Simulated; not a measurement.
## Charge state −1 of C_Ga in GaN (F-43m)

How does the lattice of GaN (F-43m) respond to C_Ga at charge −1, and which states lie at the filling edge? The model is a cell of 54 host atoms with 1 Ga taken out and 1 C put in.

Method: plane-wave PAW DFT, r2SCAN; relaxation and single points of a defect supercell at fixed charge in a uniform background.

### 1. The structure

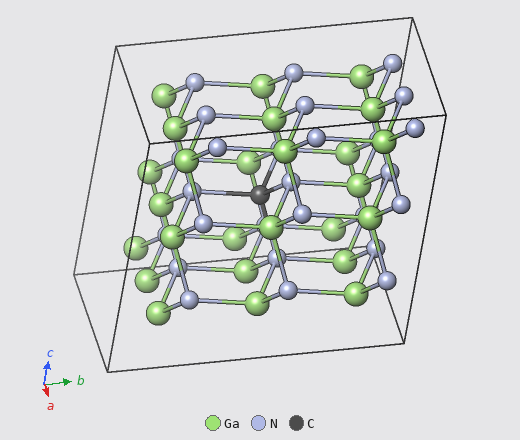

The starting structure, seen slightly off an axis (gallium green, nitrogen light blue, carbon dark grey).

The cell holds 54 atoms: 26 Ga, 27 N and 1 C. Cell: a = 9.542 Å, b = 9.542 Å, c = 9.542 Å, α = 60.0°, β = 60.0°, γ = 60.0°. It derives from GaN (space group F-43m). Nearest the centre at fractional (0.333, 0.667, 0.667): C35 at 0.00 Å, N30 at 1.95 Å, N18 at 1.95 Å, N34 at 1.95 Å, N36 at 1.95 Å, Ga33 at 3.18 Å, Ga17 at 3.18 Å, Ga29 at 3.18 Å. The cell carries charge −1.

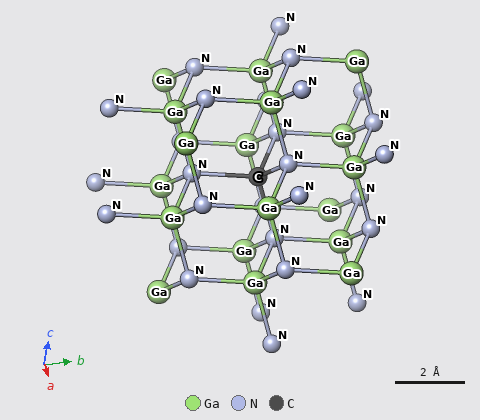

The atoms within 5 Å of the centre.

Coordinates:

```xyz
54
Lattice="0.0000 6.7473 6.7473 6.7473 0.0000 6.7473 6.7473 6.7473 0.0000" Properties=species:S:1:pos:R:3 pbc="T T T"
Ga    0.0000    0.0000    0.0000
N     1.1245    1.1245    1.1245
Ga    2.2491    2.2491    0.0000
N     3.3736    3.3736    1.1245
Ga    4.4982    4.4982    0.0000
N     5.6227    5.6227    1.1245
Ga    2.2491    0.0000    2.2491
N     3.3736    1.1245    3.3736
Ga    4.4982    2.2491    2.2491
N     5.6227    3.3736    3.3736
Ga    6.7473    4.4982    2.2491
N     7.8718    5.6227    3.3736
Ga    4.4982    0.0000    4.4982
N     5.6227    1.1245    5.6227
Ga    6.7473    2.2491    4.4982
N     7.8718    3.3736    5.6227
Ga    8.9964    4.4982    4.4982
N    10.1209    5.6227    5.6227
Ga    0.0000    2.2491    2.2491
N     1.1245    3.3736    3.3736
Ga    2.2491    4.4982    2.2491
N     3.3736    5.6227    3.3736
Ga    4.4982    6.7473    2.2491
N     5.6227    7.8718    3.3736
Ga    2.2491    2.2491    4.4982
N     3.3736    3.3736    5.6227
Ga    4.4982    4.4982    4.4982
N     5.6227    5.6227    5.6227
Ga    6.7473    6.7473    4.4982
N     7.8718    7.8718    5.6227
Ga    4.4982    2.2491    6.7473
N     5.6227    3.3736    7.8718
Ga    6.7473    4.4982    6.7473
N     7.8718    5.6227    7.8718
C     8.9964    6.7473    6.7473
N    10.1209    7.8718    7.8718
Ga    0.0000    4.4982    4.4982
N     1.1245    5.6227    5.6227
Ga    2.2491    6.7473    4.4982
N     3.3736    7.8718    5.6227
Ga    4.4982    8.9964    4.4982
N     5.6227   10.1209    5.6227
Ga    2.2491    4.4982    6.7473
N     3.3736    5.6227    7.8718
Ga    4.4982    6.7473    6.7473
N     5.6227    7.8718    7.8718
Ga    6.7473    8.9964    6.7473
N     7.8718   10.1209    7.8718
Ga    4.4982    4.4982    8.9964
N     5.6227    5.6227   10.1209
Ga    6.7473    6.7473    8.9964
N     7.8718    7.8718   10.1209
Ga    8.9964    8.9964    8.9964
N    10.1209   10.1209   10.1209
```

Known beforehand: the electronic dielectric constant, 6.00, and the static one, 10.56, computed on the host (DFPT, PBEsol, on the r2SCAN cell), and a cell off the functional's own equilibrium shifts the ionic part.

The cell's shortest repeat is 9.5 Å.

### 2. Geometry, r2SCAN

Random displacements of about 0.05 Å break the site symmetry at the start, so that the relaxation can reach a distorted minimum if there is one. Forces are taken on a 2×2×2 shifted mesh. The cell holds 1 electron more than the neutral one, with a uniform background that keeps it neutral on the whole.

Input file qm1.relax/input.yaml:

```yaml
crystal:
  lattice:
    - [0.0, 2.24909694, 2.24909694]
    - [2.24909694, 0.0, 2.24909694]
    - [2.24909694, 2.24909694, 0.0]
  atoms:
    - { symbol: Ga, position: [0.0, 0.0, 0.0] }
    - { symbol: "N", position: [0.25, 0.25, 0.25] }
  supercell: [3, 3, 3]
  defects: [{ substitution: { at: 34, symbol: C } }]
total_charge: -1
basis:
  ecutwfc: 500
  xc_grid: 2
hamiltonian:
  xc: r2scan
  pseudopotentials: { kind: paw, paw: { folder: soft_1 } }
kpoints:
  mp_grid: { grid: [2, 2, 2], shift: [0.5, 0.5, 0.5] }
scf:
  occupations: { method: fixed }
  max_iter: 60
output:
  forces: true
  charged_corrections: { epsilon: 6.0, static_epsilon: 10.56 }
relax:
  f_tol: 0.02
  max_steps: 80
  random_displacement: { amplitude: 0.05, seed: 2833 }
checkpoint:
  write: "../qm1.relax.run"
  compress: false
  write_wavefunctions: true
  write_every: 100000
```

Started as:

```
$ dft run input.yaml --threads 4 --pin off --max-ram 7536MiB --backend cpu --events-out ev --progress --plain --runs-dir out
```

Numbers of over 12 decimals in the logs are rounded to 6 here.

The program printed:

```text
[... repeated set-up lines and file paths are left out, and long positions are rounded to six places ...]
Engine: dft, aarch64-unknown-linux-gnu
Pseudopotentials: kind: paw
Pseudopotential: Ga, paw, valence charge 13, recommended cutoff 500 eV (meta_gga), soft_1/Ga.paw
Pseudopotential: N, paw, valence charge 5, recommended cutoff 500 eV (meta_gga), soft_1/N.paw
Pseudopotential: C, paw, valence charge 4, recommended cutoff 500 eV (meta_gga), soft_1/C.paw
Functional definition: r2SCAN
  parameter k0 = 0.174
  parameter k1 = 0.065
  parameter a1 = 4.9479
  exchange = r2scan_x(k0 = k0, k1 = k1, a1 = a1)
  correlation = r2scan_c
Crystal: 54 atoms, lattice volume = 614.353 Å³
Basis set: ecut = 500 eV, 15593 PW (Γ), exchange–correlation on 144×144×144 points (8 copies of the dense FFT grid, shifted against one another)
Bands: 293, of which v1, the nominal top of the filled ones, is band 239 counted from 1 (238 counted from 0)
Symmetry: 1 space group operations
k-points: 4 of 8 (time reversal used)
Non-local potential: Ga, projectors of the file, l = 0: 2, l = 1: 2, l = 2: 3, l = 3: 1
Non-local potential: N, projectors of the file, l = 0: 2, l = 1: 2, l = 2: 1
Non-local potential: C, projectors of the file, l = 0: 2, l = 1: 2, l = 2: 1
PAW form: soft (Blöchl's): semilocal exchange-correlation on the pseudo side does not see the compensation charge
PAW frozen core: Ga, regenerated for the run's functional (the file was generated under x = pbe(κ = 0.804, μ = 0.219515), c = pbe(β = 0.066725))
PAW frozen core: N, regenerated for the run's functional (the file was generated under x = pbe(κ = 0.804, μ = 0.219515), c = pbe(β = 0.066725))
PAW frozen core: C, regenerated for the run's functional (the file was generated under x = pbe(κ = 0.804, μ = 0.219515), c = pbe(β = 0.066725))
PAW one-centre angular grid: Ga, 590 points (default); XC on 160 Gauss nodes
PAW one-centre angular grid: N, 302 points (default); XC on 160 Gauss nodes
PAW one-centre angular grid: C, 302 points (default); XC on 219 of its mesh's 2255 points in the sphere
Initial density: superposition of atomic densities (chi_scale 0.1, normalization cell, long waves kept (reshape's long-wave potential 0.25 eV rms))
Initial wavefunctions: pseudopotential atomic-orbital guess
Functional: x = r2scan, c = r2scan; τ floored in thin density (d = 2e-4 eV/Å³)
SCF iter   1: F=—  HF=-109214.616759 eV  |F-HF|=—  |Δ(HF+E_count)|=         —  Δρ=1.11e-1  dr2=7.26e1  dr2_τ=7.85e0  ethr=3.10e-3  ⟨swp⟩=4.0  Hψ=3069  notcnv=0  defer=200
preconditioner: auto → Resta (q_TF=auto, 2.617 Å⁻¹)  ε∞=4.5  [insulator: Δε(μ)=0.082 eV  Ē_g=17.544 eV  n_scr=168 (ndim 8)  ℏωp=32.8 eV  f_vac=0.000  ε∞_Penn≈4.5]
SCF iter   2: F=—  HF=-109201.196433 eV  |F-HF|=—  |Δ(HF+E_count)|=    1.34e1  Δρ=5.02e-2  dr2=8.80e0  dr2_τ=1.20e0  ethr=3.10e-3  ⟨swp⟩=3.0  Hψ=2263  notcnv=0  defer=206
SCF iter   3: F=—  HF=-109202.235553 eV  |F-HF|=—  |Δ(HF+E_count)|=    1.04e0  Δρ=2.10e-2  dr2=1.90e0  dr2_τ=1.09e-1  ethr=1.84e-3  ⟨swp⟩=2.0  Hψ=1625  notcnv=0  defer=200
SCF iter   4: F=—  HF=-109202.237750 eV  |F-HF|=—  |Δ(HF+E_count)|=   2.20e-3  Δρ=4.32e-3  dr2=1.37e-1  dr2_τ=1.91e-2  ethr=3.98e-4  ⟨swp⟩=2.2  Hψ=1162  notcnv=0  defer=208
SCF iter   5: F=—  HF=-109202.248803 eV  |F-HF|=—  |Δ(HF+E_count)|=   1.11e-2  Δρ=2.45e-3  dr2=2.52e-2  dr2_τ=2.75e-3  ethr=2.87e-5  ⟨swp⟩=2.2  Hψ=2157  notcnv=0  defer=208
SCF iter   6: F=—  HF=-109202.256722 eV  |F-HF|=—  |Δ(HF+E_count)|=   7.92e-3  Δρ=1.23e-3  dr2=9.54e-3  dr2_τ=1.33e-3  ethr=5.27e-6  ⟨swp⟩=2.2  Hψ=1900  notcnv=0  defer=208
SCF iter   7: F=—  HF=-109202.255277 eV  |F-HF|=—  |Δ(HF+E_count)|=   1.44e-3  Δρ=1.66e-4  dr2=1.59e-4  dr2_τ=1.68e-5  ethr=2.00e-6  ⟨swp⟩=2.2  Hψ=1846  notcnv=0  defer=208
SCF iter   8: F=—  HF=-109202.255354 eV  |F-HF|=—  |Δ(HF+E_count)|=   7.66e-5  Δρ=7.40e-5  dr2=2.80e-5  dr2_τ=4.23e-6  ethr=3.34e-8  ⟨swp⟩=2.0  Hψ=1970  notcnv=0  defer=208
SCF iter   9: F=-109202.255366 eV  HF=-109202.255367 eV  |F-HF|=1.26e-6  |Δ(HF+E_count)|=   1.30e-5  Δρ=2.77e-5  dr2=4.24e-6  dr2_τ=3.60e-7  ethr=2.09e-9  ⟨swp⟩=4.0  Hψ=3943  notcnv=0
SCF 1 converged in 9 iterations: F = -109202.255366 eV  dr2 = 4.24e-6
  greatest PAW one-centre occupation: 0.994 electrons in one spin orbital (limit 2), on the Ga atom at site 0 (counted from 0), in its partial waves of l = 2
relax step   1: F+E_penalty+E_count = -109202.25536555 eV  Δ(F+E_penalty+E_count) = +0.000e0 eV  max|allowed force component| = 2.107e0 eV/Å  Δτ_max = 0.0000 Å  (9 SCF iters, dr2 threshold 1.00e-5 eV, accepted)
[... the SCF cycles and remarks between the steps are left out from here to the last step ...]
relax step   2: F+E_penalty+E_count = -109203.32543391 eV  Δ(F+E_penalty+E_count) = -1.070e0 eV  max|allowed force component| = 9.072e-1 eV/Å  Δτ_max = 0.0579 Å  (6 SCF iters, dr2 threshold 1.00e-4 eV, accepted)
relax step   3: F+E_penalty+E_count = -109203.61748783 eV  Δ(F+E_penalty+E_count) = -2.921e-1 eV  max|allowed force component| = 6.981e-1 eV/Å  Δτ_max = 0.2000 Å  (7 SCF iters, dr2 threshold 5.14e-5 eV, accepted)
relax step   4: F+E_penalty+E_count = -109203.77688746 eV  Δ(F+E_penalty+E_count) = -1.594e-1 eV  max|allowed force component| = 6.142e-1 eV/Å  Δτ_max = 0.0892 Å  (6 SCF iters, dr2 threshold 9.03e-5 eV, accepted)
relax step   5: F+E_penalty+E_count = -109203.97642116 eV  Δ(F+E_penalty+E_count) = -1.995e-1 eV  max|allowed force component| = 5.377e-1 eV/Å  Δτ_max = 0.1380 Å  (6 SCF iters, dr2 threshold 1.00e-4 eV, accepted)
relax step   6: F+E_penalty+E_count = -109203.48250102 eV  Δ(F+E_penalty+E_count) = +4.939e-1 eV  max|allowed force component| = 6.320e0 eV/Å  Δτ_max = 0.1953 Å  (7 SCF iters, dr2 threshold 1.00e-4 eV, rejected (line search))
relax step   7: F+E_penalty+E_count = -109204.14706242 eV  Δ(F+E_penalty+E_count) = -1.706e-1 eV  max|allowed force component| = 5.737e-1 eV/Å  Δτ_max = 0.0715 Å  (10 SCF iters, accepted)
relax step   8: F+E_penalty+E_count = -109204.27654098 eV  Δ(F+E_penalty+E_count) = -1.295e-1 eV  max|allowed force component| = 3.882e-1 eV/Å  Δτ_max = 0.0975 Å  (6 SCF iters, dr2 threshold 1.00e-4 eV, accepted)
relax step   9: F+E_penalty+E_count = -109204.36945601 eV  Δ(F+E_penalty+E_count) = -9.292e-2 eV  max|allowed force component| = 1.916e-1 eV/Å  Δτ_max = 0.1500 Å  (6 SCF iters, dr2 threshold 6.90e-5 eV, accepted)
relax step  10: F+E_penalty+E_count = -109204.38636725 eV  Δ(F+E_penalty+E_count) = -1.691e-2 eV  max|allowed force component| = 3.707e-1 eV/Å  Δτ_max = 0.1241 Å  (6 SCF iters, dr2 threshold 8.94e-6 eV, accepted)
relax step  11: F+E_penalty+E_count = -109204.40147915 eV  Δ(F+E_penalty+E_count) = -1.511e-2 eV  max|allowed force component| = 6.278e-2 eV/Å  Δτ_max = 0.0551 Å  (5 SCF iters, dr2 threshold 3.35e-5 eV, accepted)
relax step  12: F+E_penalty+E_count = -109204.40279885 eV  Δ(F+E_penalty+E_count) = -1.320e-3 eV  max|allowed force component| = 3.912e-2 eV/Å  Δτ_max = 0.0137 Å  (7 SCF iters, accepted)
SCF iter   1: F=—  HF=-109204.402829 eV  |F-HF|=—  |Δ(HF+E_count)|=         —  Δρ=6.18e-4  dr2=1.56e-3  dr2_τ=2.51e-3  ethr=3.25e-6  ⟨swp⟩=5.0  Hψ=2644  notcnv=0  defer=208
SCF iter   2: F=—  HF=-109204.403029 eV  |F-HF|=—  |Δ(HF+E_count)|=   2.00e-4  Δρ=2.76e-4  dr2=2.19e-4  dr2_τ=2.56e-5  ethr=3.26e-7  ⟨swp⟩=2.0  Hψ=2239  notcnv=0  defer=207
SCF iter   3: F=—  HF=-109204.403018 eV  |F-HF|=—  |Δ(HF+E_count)|=   1.14e-5  Δρ=1.11e-4  dr2=4.43e-5  dr2_τ=4.81e-6  ethr=4.58e-8  ⟨swp⟩=2.0  Hψ=1934  notcnv=0  defer=194
SCF iter   4: F=—  HF=-109204.402973 eV  |F-HF|=—  |Δ(HF+E_count)|=   4.47e-5  Δρ=2.59e-5  dr2=3.19e-6  dr2_τ=3.64e-7  ethr=9.28e-9  ⟨swp⟩=2.0  Hψ=1934  notcnv=0  defer=194
SCF iter   5: F=—  HF=-109204.402974 eV  |F-HF|=—  |Δ(HF+E_count)|=   9.83e-7  Δρ=8.18e-6  dr2=3.66e-7  dr2_τ=3.93e-8  ethr=6.68e-10  ⟨swp⟩=2.0  Hψ=1934  notcnv=0  defer=194
SCF iter   6: F=-109204.402974 eV  HF=-109204.402974 eV  |F-HF|=2.78e-8  |Δ(HF+E_count)|=   5.94e-8  Δρ=2.89e-6  dr2=4.24e-8  dr2_τ=5.74e-9  ethr=2.09e-11  ⟨swp⟩=4.0  Hψ=4056  notcnv=0
SCF 13 converged in 6 iterations: F = -109204.402974 eV  dr2 = 4.24e-8
relax step  13: F+E_penalty+E_count = -109204.40297387 eV  Δ(F+E_penalty+E_count) = -1.750e-4 eV  max|allowed force component| = 1.944e-2 eV/Å  Δτ_max = 0.0087 Å  (6 SCF iters, accepted)
NSCF: frozen V_eff on 4 k-points
the band table was solved once a step of the walk had ended and its energy, with any forces and stress, was formed, with the checks that follow a solve (4734 applications of the Hamiltonian). They found nothing against the state; [...]
iter 1 solved again at ethr=8.89e-12 eV; its pass at ethr=3.10e-3 eV (dr2=4.25e-8 eV) is discarded
SCF iter   1: F=—  HF=-109204.402974 eV  |F-HF|=—  |Δ(HF+E_count)|=         —  Δρ=2.89e-6  dr2=4.24e-8  dr2_τ=5.73e-9  ethr=8.89e-12  ⟨swp⟩=1.0  Hψ=3252  notcnv=0
SCF iter   2: F=-109204.402974 eV  HF=-109204.402974 eV  |F-HF|=5.57e-9  |Δ(HF+E_count)|=   4.09e-9  Δρ=1.17e-6  dr2=7.11e-9  dr2_τ=9.29e-10  ethr=8.86e-12  ⟨swp⟩=4.0  Hψ=3270  notcnv=0
SCF 14 converged in 2 iterations: F = -109204.402974 eV  dr2 = 7.11e-9
NSCF: frozen V_eff on 4 k-points
the band table was solved once a step of the walk had ended and its energy, with any forces and stress, was formed, with the checks that follow a solve (3550 applications of the Hamiltonian). They found nothing against the state; [...]
SCF converged after 2 iterations
Free energy (F): -109204.402974 eV
Harris-Foulkes:  -109204.402974 eV  (|F-HF|=5.57e-9)
Internal energy: -109204.402974 eV  (E = F + TS)
E sigma→0 (E₀):  -109204.402974 eV
Fermi energy:    11.001166 eV
--- Per-component energies (eV) ---
  E_band       = -502.559990
  E_kinetic    = 6478.761805
  E_local      = -38064.308137  (includes V_loc(G=0)·N_el)
  E_nonlocal   = -1316.634585
  E_hartree    = 23884.698345
  E_xc         = -3125.594215
  E_vxc        = -3799.862155  (∫ρ·V_xc dr)
  E_paw        = -55905.513605  (= ΣΔE_a)
  E_vpaw       = -11778.092922  (= ΣTr[D̂ρ^β])
  E_aug_tail   = 0.000533  (compensation charges beyond the density's cutoff)
  E_vtau       = 208.179221  (kinetic-family band-sum trace: ∫τ·v_τ [+ j·A + Jᵃ·Aᵃ] dr)
  E_ewald      = -41138.010393
  E_core_change = -17.802722  (= ΣΔE_core)
  E_smearing   = -0.000000  (= −TS)
  E_closure    = -0.000000  (closes the sum)
  E_deformation_potential = -17.794577  (in the stress; not in F)
  Σ components = -109204.402974   (vs F -109204.402974, Δ=0.00e0)
--- Forces (eV/Å), atoms counted from 1 ---
  atom   1  Ga     0.00072998     0.00080504    -0.00025890
  atom   2  N     -0.00054265     0.00047891     0.00010834
  [... 14 atoms left out ...]
  atom  17  Ga     0.00238652     0.00418931     0.00383300
  atom  18  N     -0.01635176     0.01140066     0.01520972
  [... 6 atoms left out ...]
  atom  25  Ga     0.00325642     0.00219107    -0.00282784
  [... 3 atoms left out ...]
  atom  29  Ga    -0.00162278    -0.00322747    -0.00291448
  atom  30  N      0.00420995    -0.00520151     0.00126611
  [... 2 atoms left out ...]
  atom  33  Ga    -0.00260008    -0.00215469    -0.00279266
  atom  34  N      0.00561598     0.00068506    -0.00339405
  atom  35  C      0.01957899    -0.01411745    -0.01815659
  atom  36  N     -0.00216362    -0.00527546    -0.00576596
  [... 10 atoms left out ...]
  atom  47  Ga    -0.00338182     0.00299345     0.00260459
  [... 7 atoms left out ...]
  max |Σ_I F_I| component: 6.12e-3 eV/Å
--- Charged-cell corrections in eV (Makov–Payne, q = -1.000 e, ε = 10.560) ---
  F (periodic)     = -109204.402974  (uncorrected; the corrections below are reported, never added to it)
  E_corr1          = +0.231646  (monopole, q²α_M/2εL)
  F Makov-Payne    = -109204.171328  (F + E_corr1; no measured alignment; for a localised charge, not one spread in a band: unchecked)
  no potential alignment in this run, which stands beside a crystal: run the host's input off dft write-host-input, and read the two finished runs by dft place-levels (neither reads a slab, a wire or a sheet, whose cell leaves a vacuum)
--- Band table (eV) ---
  k-point 0: bands = ["-10.0604", "-7.5497", "-7.1352", "-7.0229", [... 285 left out ...] "18.5731", "18.7114", "18.7642", "18.8963"]
  k-point 1: bands = ["-10.0599", "-7.3971", "-7.2420", "-7.1357", [... 285 left out ...] "18.3316", "18.4507", "18.6562", "18.9956"]
  [... further k-points left out ...]
--- Relaxed structure (13 steps of the walk, 12 accepted, 0 SCFs on fresh bases) ---
  F+E_penalty+E_count = -109204.40297387 eV   max|allowed force component| = 1.944e-2 eV/Å
  atoms:
    - { symbol: Ga, position: [0.002514, -0.001331, -0.000274] }
    - { symbol: N, position: [0.086975, 0.081382, 0.082446] }
    [... 14 atoms left out ...]
    - { symbol: Ga, position: [-0.002394, 0.658884, 0.659962] }
    - { symbol: N, position: [0.083687, 0.749549, 0.750718] }
    [... 6 atoms left out ...]
    - { symbol: Ga, position: [0.339770, 0.331820, -0.004941] }
    [... 3 atoms left out ...]
    - { symbol: Ga, position: [0.339803, 0.331843, 0.666555] }
    - { symbol: N, position: [0.425421, 0.392042, 0.757938] }
    [... 2 atoms left out ...]
    - { symbol: Ga, position: [0.339776, 0.665501, 0.332898] }
    - { symbol: N, position: [0.425466, 0.756914, 0.392957] }
    - { symbol: C, position: [0.245912, 0.694417, 0.695330] }
    - { symbol: N, position: [0.424159, 0.756208, 0.757275] }
    [... 10 atoms left out ...]
    - { symbol: Ga, position: [0.661647, 0.336942, 0.667268] }
    [... 7 atoms left out ...]
```

Wall time 11 min (4 threads of Arm Neoverse V1, shared host); peak memory 5.1 GiB.

The steps of the relaxation:

```tsv
step	energy less that of the first step (eV)	largest force component (eV/Å)
1	0.0000	2.1073
2	-1.0701	0.9072
3	-1.3621	0.6981
4	-1.5215	0.6142
5	-1.7211	0.5377
6	-1.2271	6.3202
7	-1.8917	0.5737
8	-2.0212	0.3882
9	-2.1141	0.1916
10	-2.1310	0.3707
11	-2.1461	0.0628
12	-2.1474	0.0391
13	-2.1476	0.0194
```

Relaxation step 6 was tried and not accepted.

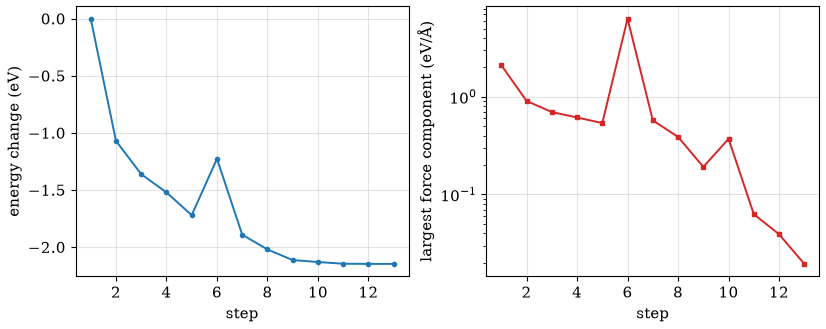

Energy and largest force along the relaxation.

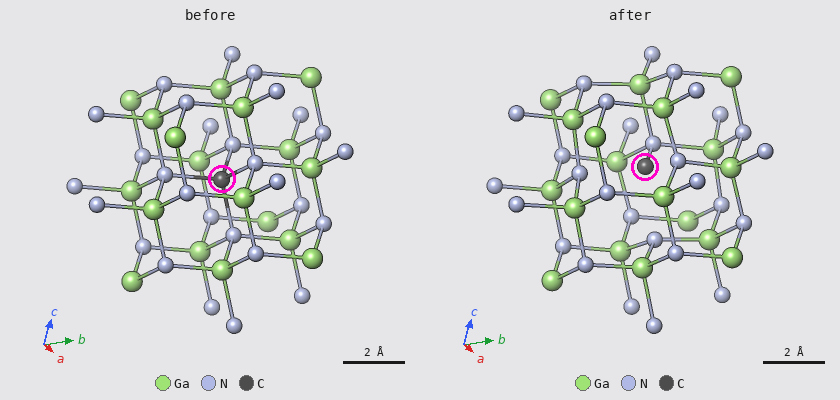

Before and after: the atoms that start within 5 Å of the centre. C35, which moves most, is ringed if it is among them.

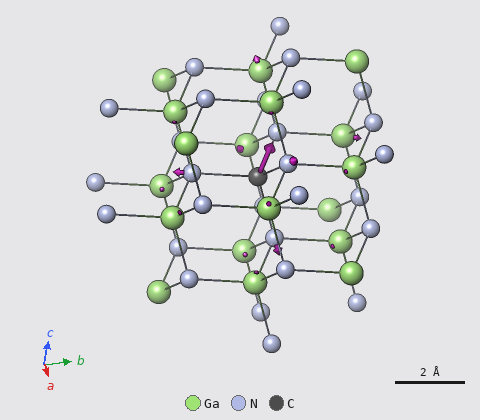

Displacements in the relaxation from the typed sites near the centre, exaggerated, the mean shift taken out; the longest in the cell stands for 0.69 Å.

The atoms that moved most (Å, from the sites as typed, ahead of the random displacement, the mean shift of all atoms taken out):

```tsv
atom	dx	dy	dz	length
C35	0.389	-0.403	-0.402	0.689
N34	-0.105	-0.107	0.107	0.184
N30	-0.104	0.106	-0.106	0.183
N36	0.099	0.093	0.093	0.165
Ga13	0.069	0.092	-0.068	0.134
Ga5	0.069	-0.068	0.092	0.133
Ga17	-0.090	-0.068	-0.068	0.131
Ga53	0.009	-0.040	-0.040	0.057
```

The largest force component ends at 0.0194 eV/Å, within the tolerance of 0.02 eV/Å. The energy fell by 2.15 eV, counted from the randomly displaced start.

Neighbours of C35 at the end:

```tsv
atom	distance (Å)
N18	1.264
N36	2.439
N30	2.444
N34	2.444
Ga17	2.750
Ga5	2.762
Ga13	2.763
Ga33	3.232
Ga29	3.233
Ga21	3.242
Ga25	3.243
Ga23	3.250
Ga31	3.250
```

Among the atoms that came to bonding distance: N18–C35 1.26 Å (from 1.95).

(Part 1 of 2 ends here.)

[Logs are printed without paths, hosts, clocks, repeated set-up lines and the standing remarks that a program may print on its own settings, such as how far it seeks lower states.]

[Hosts, paths, dates, database ids (printed as entryN), source tags and the programs' standing remarks are cut or masked in the printed files.]

[A defect's name tells the site on which it was built; relaxed atoms can leave that site.]

[For some hosts the program warned that the k-mesh of the response run may be too coarse for force constants and the static dielectric constant; such warnings are not shown here.]
